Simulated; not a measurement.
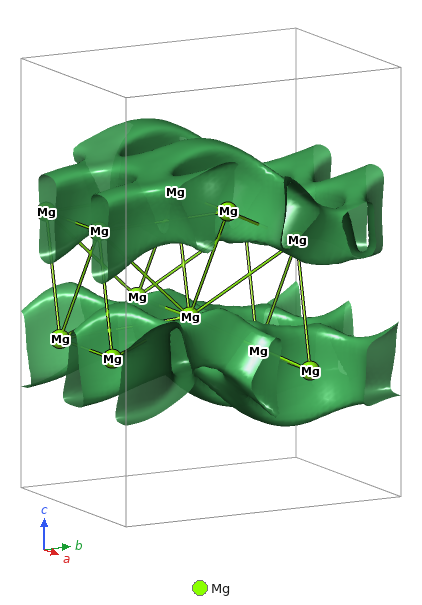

*Mg (slab). Isosurface of the ELF at 0.6 (green), seen at an oblique angle. Only the valence region is drawn (cores and ρ < 0.01 e/Å³ removed). Sticks mark near contacts.*

The calculation used an electronic-structure code, DFT PBE, scalar-relativistic, plane waves, PAW.

Describe the localisation domains.

Answer. The ELF exceeds this value in sheets that run through the cell in two directions, counted in one cell of 6 atoms. Counts are for one cell; the picture repeats the cell along the surface. There are no localised bonds or lone pairs at this value. Profiles from the grid: Mg–Mg (3.14 Å): the ELF peaks at about 0.65 between the atoms. Mg–Mg (3.18 Å): the ELF peaks at about 0.65 between the atoms.

The PBE relaxation behind this (6 atoms in its input) took 83 s of wall time on one thread of Arm Neoverse V2, with a peak memory of 0.66 GiB. The host was shared with other jobs. The program was a development build.
